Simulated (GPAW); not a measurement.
# Electron bands of GaN

GaN (space group P6₃mc, No. 186); a = 3.180 Å and c = 5.166 Å. These bands were computed with PBE in GPAW (a plane-wave cutoff of 600 eV). Dots are the computed points. Zero is the top of the valence band.

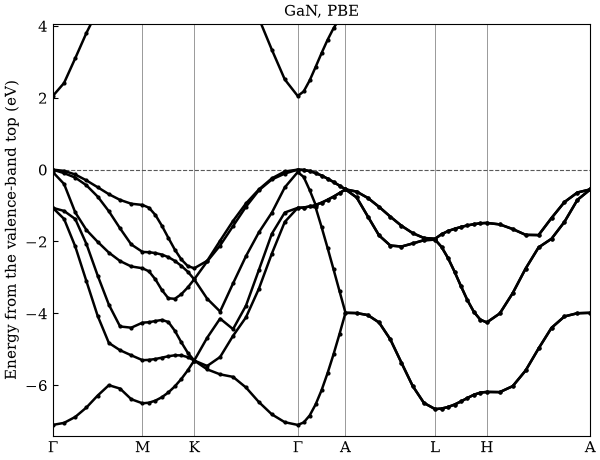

Both band edges lie at Γ on this path. The smallest gap on the path, 2.05 eV, is a vertical one to within 0.01 eV. The top valence bands (6 of them) reach down to −7.1 eV. PBE as a rule gives too small a gap, so the measured one is probably larger.

| point | highest filled (eV) | lowest empty (eV) | difference (eV) |
| --- | --- | --- | --- |
| Γ | 0.00 | 2.05 | 2.05 |
| M | −0.98 | 5.14 | 6.12 |
| K | −2.75 | 5.18 | 7.92 |
| A | −0.55 | 4.38 | 4.93 |
| L | −1.92 | 4.49 | 6.41 |
| H | −1.48 | 6.58 | 8.06 |

Some of these levels lie outside the frame of the plot.

Measured cost of this study's runs, whether or not they are used above (GPAW, PBE, GaN, 4 atoms, cutoff 600 eV), all on 4 MPI ranks of Arm Neoverse V1, shared host:

| run | k-mesh | wall time |
| --- | --- | --- |
| SCF | 9×9×6 | 11 s |
| bands | – | 9.1 s |

Each time is that of one step. Some steps read the files of earlier runs, which need not all be listed here.
